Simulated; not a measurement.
# Relaxation around a Mg interstitial in ZnO

A Mg interstitial in ZnO, a crystal with space group P6₃mc: charge state +2, in a supercell of 73 atoms. The atoms were relaxed with r²SCAN.

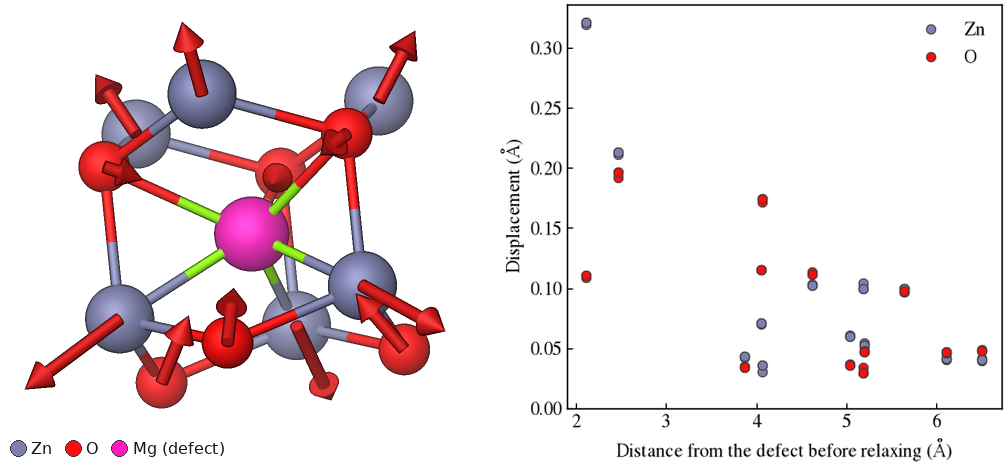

Left: the surroundings of the defect before relaxing, with arrows 5 times as long as the displacements. Right: how far each other atom moves.

The nearest neighbours of the Mg atom are three O and three Zn. Some of them move toward it and others away: O from 2.11 Å to 2.01–2.02 Å; Zn from 2.11 Å to 2.42 Å. Three O from farther out come as near as that, 2.26–2.27 Å away. The largest displacement of another atom is 0.32 Å; beyond 4.9 Å, half the shortest distance between a defect and its periodic image, no atom moves by more than 0.11 Å.

Run time: 3.1 min on 4 threads of Arm Neoverse V2, shared host (relaxation of atoms, r2SCAN, MgZn36O36, 73 atoms, charge +2, k-mesh 1×1×1, cutoff 500 eV).
